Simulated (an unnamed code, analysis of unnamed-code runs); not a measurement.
# In_Mg under the (100) surface of MgH2: energy against depth, part 2 of 2

Question: does neutral In_Mg prefer the (100) surface of MgH2 or the inside, and by how much? The same defect is put at one site in each of several layers from the top towards the middle of one slab. Model: a cell of 96 host atoms with 1 Mg taken out and 1 In put in.

unnamed code; plane-wave PAW DFT, PBE and HSE06; a slab with vacuum, neutral defects.

So far. Step 2 (The clean slab): On a dense mesh the slab's energy differs by under 1 meV an atom, so the sampling is kept; the layers are compared at one sampling, where most of this error should cancel, which was not tested. Step 3 (Does the supercell reconstruct?): Atoms end at most 0.01 Å from the small cell's positions, so the small cell's structure is at least a local minimum.

## Step 5: Energies and states

Level of this step: plane-wave PAW DFT, PBE, periodic cell with vacuum; single point of a neutral defect in a slab on the structure relaxed with PBE; PAW set soft_1 (unnamed code).

Single points on the relaxed structures give the energies, all at one sampling, and show where the defect's states lie.

layer1_M1.point.pbe/input.yaml

```yaml
crystal:
  lattice:
    - [9.791008, 0.0, 0.0]
    - [0.0, 10.785244, 0.0]
    - [0.0, 0.0, 22.0]
  atoms:
    - { symbol: Mg, position: [0.11687254, 0.06571095, 0.34638012] }
    - { symbol: Mg, position: [0.38044945, 0.16769266, 0.44819623] }
[... 27 atom lines left out ...]
    - { symbol: In, position: [0.37235398, 0.65766842, 0.67613096] }
[... 10 atom lines left out ...]
    - { symbol: H, position: [0.29490892, 0.5571139, 0.60161528] }
    - { symbol: H, position: [0.20224556, 0.70399539, 0.70766484] }
[... 3 atom lines left out ...]
    - { symbol: H, position: [0.46415988, 0.8095751, 0.70175853] }
    - { symbol: H, position: [0.29145919, 0.8061838, 0.61017501] }
[... 43 atom lines left out ...]
    - { symbol: H, position: [0.53506537, 0.69179297, 0.6013141] }
[... 4 atom lines left out ...]
    - { symbol: H, position: [0.71100112, 0.94528354, 0.50441558] }
basis:
  ecutwfc: 420
  xc_grid: 2
hamiltonian:
  xc: pbe
  pseudopotentials: { kind: paw, paw: { folder: soft_1 } }
kpoints:
  mp_grid: { grid: [2, 2, 1] }
magnetization:
  spin_polarized: true
  initial_magnetization: 1
  spin_locking: { lock_magnetization: hard }
scf:
  occupations: { method: fermi_dirac, width: 0.01 }
  max_iter: 100
output:
  forces: true
  eigenvalues: true
  eigenstates: { localisation: true }
  populations: true
checkpoint:
  write: "../layer1_M1.point.pbe.run"
  compress: false
  write_wavefunctions: false
  write_every: 100000
```

Run with:

```
dft run input.yaml --threads 32 --pin off --max-ram 84787MiB --backend cuda --events-out ev --progress --plain --runs-dir out --max-vram 78GiB
```

The log of the run:

```text
[...]
Crystal: 96 atoms, lattice volume = 2323.165 Å³
Basis set: ecut = 420 eV, 45417 PW (Γ), exchange–correlation on 144×150×300 points (8 copies of the dense FFT grid, shifted against one another)
Bands: 290, of which v1, the nominal top of the filled ones, is band 194 counted from 1 (193 counted from 0)
[...]
spin=Collinear: Resta preconditioning applied to the charge; magnetization (m = ρ↑ − ρ↓) channel mixes plain (no charge-response kernel on spin).
SCF iter   2: F=—  HF=-66267.577567 eV  |F-HF|=—  |Δ(HF+E_count)|=    1.48e1  Δρ=1.78e-2 (↑1.77e-2 ↓1.78e-2)  dr2=3.11e1  dr2_m=3.38e-2  M=1.000 μB ∫|m|=1.055 μB  β_m=0.58  ethr=3.10e-3  ⟨swp⟩=2.0  Hψ [...]
[...]
SCF iter   8: F=—  HF=-66257.509388 eV  |F-HF|=—  |Δ(HF+E_count)|=   1.56e-3  Δρ=3.10e-6 (↑3.10e-6 ↓2.94e-6)  dr2=1.18e-6  dr2_m=1.42e-8  M=1.000 μB ∫|m|=1.073 μB  β_m=0.78  ethr=4.34e-9  ⟨swp⟩=2.0  H [...]
SCF iter   9: F=—  HF=-66257.509389 eV  |F-HF|=—  |Δ(HF+E_count)|=   1.11e-6  Δρ=7.03e-7 (↑7.02e-7 ↓7.03e-7)  dr2=7.38e-8  dr2_m=9.02e-10  M=1.000 μB ∫|m|=1.073 μB  β_m=0.76  ethr=2.58e-11  ⟨swp⟩=20.9 [...]
[...]
SCF 1 converged in 10 iterations: F = -66257.509389 eV  dr2 = 3.70e-9
[...]
SCF converged after 10 iterations
[...]
--- Löwdin populations: 96 sites ---
[...]
spilling = 0.007084 (of n_electrons = 387.000000)
[...]
```

It took 5.3 s on 1 × NVIDIA GB200 with 32 threads of Arm Neoverse V2, shared host; peak memory 3.2 GiB; 62 s of CPU time.

From eigenstates.tsv, first k-point; energies on the run's zero. The participation number counts the atoms that a state is spread over, of 96; bands count from 0.

```tsv
spin	band	energy (eV)	occupation	participation	largest share on	share
down	187	-3.092	1.00	19.3	H64	0.11
down	188	-3.072	1.00	37.5	H91	0.07
down	189	-2.650	1.00	10.6	H94	0.20
down	190	-2.594	1.00	16.2	H84	0.09
down	191	-2.528	1.00	15.4	H88	0.09
down	192	-2.506	1.00	8.9	H66	0.17
down	193	-0.396	0.00	6.1	In30	0.36
down	194	0.996	0.00	37.5	Mg27	0.05
down	195	1.125	0.00	52.9	Mg8	0.05
down	196	1.222	0.00	78.8	Mg52	0.02
down	197	1.309	0.00	43.6	Mg78	0.07
up	188	-3.084	1.00	24.4	H12	0.08
up	189	-2.724	1.00	7.5	H94	0.25
up	190	-2.597	1.00	14.9	H36	0.10
up	191	-2.529	1.00	16.1	H88	0.09
up	192	-2.522	1.00	8.7	H66	0.17
up	193	-1.021	1.00	5.6	In30	0.38
up	194	0.989	0.00	39.9	Mg27	0.05
up	195	1.108	0.00	56.5	Mg8	0.05
up	196	1.201	0.00	76.3	Mg78	0.03
up	197	1.259	0.00	57.1	Mg32	0.05
up	198	1.364	0.00	52.8	Mg31	0.04
```

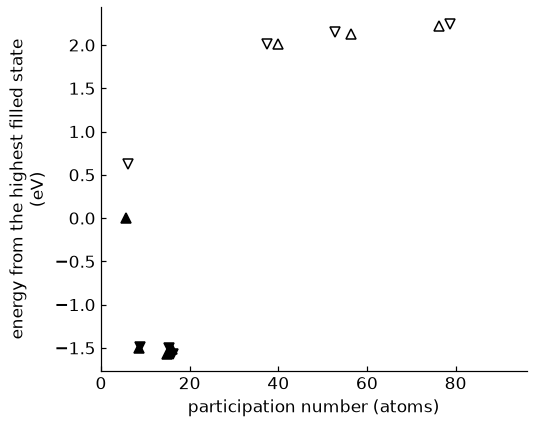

States next to the filling edge at the first k-point: energy against spread. Filled marks are occupied, open marks empty; triangles up and down are the spins.

Under PBE, periodic cell with vacuum at the first k-point of a 2×2×1 Γ-centred mesh, the highest filled state is spin up, spread over 6 of 96 atoms, and the lowest empty one, 0.62 eV above it, is spin down, spread over 6 of 96 atoms.

The largest moments in the atoms' spheres: H42 0.06, H46 0.05, H41 0.05, In30 0.04, H91 0.02, H93 0.01 μB.

Against the clean slab and Mg (hcp) and In (body-centred tetragonal):

```tsv
layer	depth (Å)	total moment (μB)	formation energy (eV)	against the deepest layer (eV)
1	1.02	1	1.98	-0.89
2	3.25	1	2.87	0.00
```

## Step 6: The same structures under HSE06

HSE06 on the same structures tests whether the order of the layers belongs to the functional.

layer1_M1.point.hse06/input.yaml, as its differences from layer1_M1.point.pbe/input.yaml of step 5:

```diff
@@ -24,3 +24,3 @@
 hamiltonian:
-  xc: pbe
+  xc: hse06
   pseudopotentials: { kind: paw, paw: { folder: soft_1 } }
@@ -41,3 +41,3 @@
 checkpoint:
-  write: "../layer1_M1.point.pbe.run"
+  write: "../layer1_M1.point.hse06.run"
   compress: false
```

The log of the run:

```text
[...]
Crystal: 96 atoms, lattice volume = 2323.165 Å³
Basis set: ecut = 420 eV, 45417 PW (Γ), exchange–correlation on 144×150×300 points (8 copies of the dense FFT grid, shifted against one another)
Bands: 290, of which v1, the nominal top of the filled ones, is band 194 counted from 1 (193 counted from 0)
[...]
SCF iter   2: F=—  HF=-66265.393325 eV  |F-HF|=—  |Δ(HF+E_count)|=    1.70e1  Δρ=1.65e-2 (↑1.63e-2 ↓1.65e-2)  dr2=2.56e1  dr2_m=3.41e-2  M=1.000 μB ∫|m|=1.054 μB  β_m=0.52  ethr=1.88e-2  ⟨swp⟩=8.9  Hψ [...]
[...]
SCF iter   8: F=-66257.529724 eV  HF=-66257.529723 eV  |F-HF|=3.69e-7  |Δ(HF+E_count)|=   5.78e-5  Δρ=1.56e-5 (↑1.56e-5 ↓1.38e-5)  dr2=1.29e-5  dr2_m=1.98e-6  M=1.000 μB ∫|m|=1.072 μB  ethr=2.67e-8  ⟨ [...]
[...]
hybrid outer 1: dexx = +6.607e-2 eV, tail = 9.49e-4 eV
[...]
SCF 3 converged in 7 iterations: F = -66274.813882 eV  dr2 = 1.36e-10
[...]
SCF 4 converged in 3 iterations: F = -66274.813881 eV  dr2 = 7.77e-11
[...]
hybrid outer 3: dexx = +1.404e-9 eV, tail = 3.19e-10 eV, Δε = 3.95e-5 eV (about 3.17e-6 eV left of the loop's levels), ΔF = 1.51e-4 eV/Å (tail 3.91e-5)
[...]
--- Löwdin populations: 96 sites ---
[...]
spilling = 0.006803 (of n_electrons = 387.000000)
[...]
```

Wall time 67 s (1 × NVIDIA GB200 with 32 threads); peak memory 7.2 GiB.

Against the clean slab; the energies still hold the atoms taken out or put in:

```tsv
layer	depth (Å)	total moment (μB)	energy over the clean slab (eV)	against the deepest layer (eV)
1	1.02	1	-3675.64	-1.02
2	3.25	1	-3674.62	0.00
```

The highest layer obtained now stands −1.02 eV from the deepest, against −0.89 eV before.

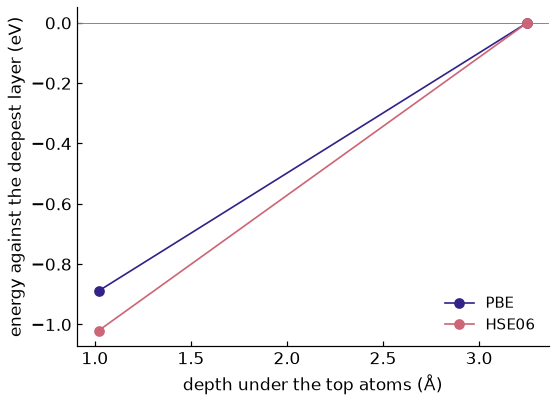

Lowest energy of the defect in each layer, against the deepest one.

## Step 7: Outcome

```json
{"highest less deepest of the layers obtained (PBE)": "-0.89 eV", "layer of the lowest energy (PBE)": "1", "highest less deepest of the layers obtained (HSE06)": "-1.02 eV", "layer of the lowest energy (HSE06)": "1"}
```

What this shows: Under PBE In_Mg is 0.89 eV lower in layer 1 than in layer 2, 3.2 Å down, so it segregates to the surface. At 600 K the Boltzmann factor between the best layer and the deepest is about 10^7 a site, entropy of vibration left out. The functionals give the same layer as lowest. The clean slab's gap at this sampling is 3.51 eV. Limits: neutral states alone; one site a layer, which need not be the same crystallographic site in every layer, at most four layers; one defect on one side of the slab, 9.8 Å from its images and with no dipole correction; the deepest layer of so thin a slab is not yet bulk, and the thickness was not varied; the in-plane lattice is the database's, not relaxed here; no adsorbates, no temperature.

[Logs are printed without paths, hosts, clocks, repeated set-up lines and the standing remarks that a program may print on its own settings, such as how far it seeks lower states.]

[Hosts, paths, dates, database ids (printed as entryN), source tags and the programs' standing remarks are cut or masked in the printed files.]

[Maps of the electrostatic potential energy from the unnamed code leave out the sawtooth potential of an applied field or a dipole correction, so their vacuum need not be flat.]
